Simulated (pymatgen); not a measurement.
# X-ray powder lines of Ba₂CuHgO₄

Ba₂CuHgO₄ in the tetragonal space group P4/mmm, a = 3.934 Å and c = 9.828 Å (computed by DFT). The X-ray powder pattern was calculated from the crystal structure from 5° to 75° for Cu Kα radiation (1.5418 Å) (kinematic theory, neutral, spherical atoms, the atoms at rest). Lines under 0.5 % of the strongest are left out.

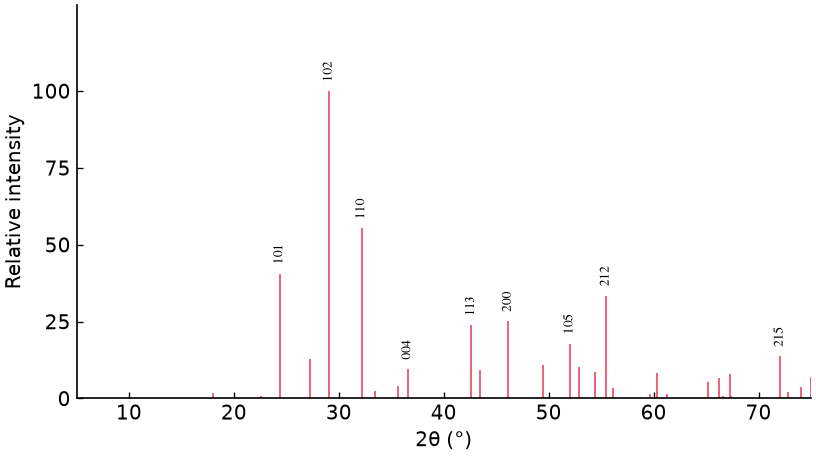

(102) dominates at 2θ = 29.08° (d = 3.071 Å). The next strongest, (110) at 32.18°, reaches 55 % of it. The first line, (002) at 18.05°, comes from the widest-spaced planes that reflect noticeably, 4.914 Å apart. The lines (003), (004) and (006) are orders of reflection by the same planes, stacked along the long c axis.

The nine strongest lines:

```
2θ (°)  d (Å)  hkl  planes  relative intensity
 24.37  3.652  101       8                  41
 27.22  3.276  003       2                  13
 29.08  3.071  102       8                 100
 32.18  2.782  110       4                  55
 42.64  2.120  113       8                  24
 46.15  1.967  200       4                  25
 52.01  1.758  105       8                  18
 55.48  1.656  212      16                  33
 72.05  1.311  215      16                  14
```

Measured cost: 1.4 s on 1 thread of Arm Neoverse V2, shared host (pymatgen, X-ray powder pattern, Ba2CuHgO4).
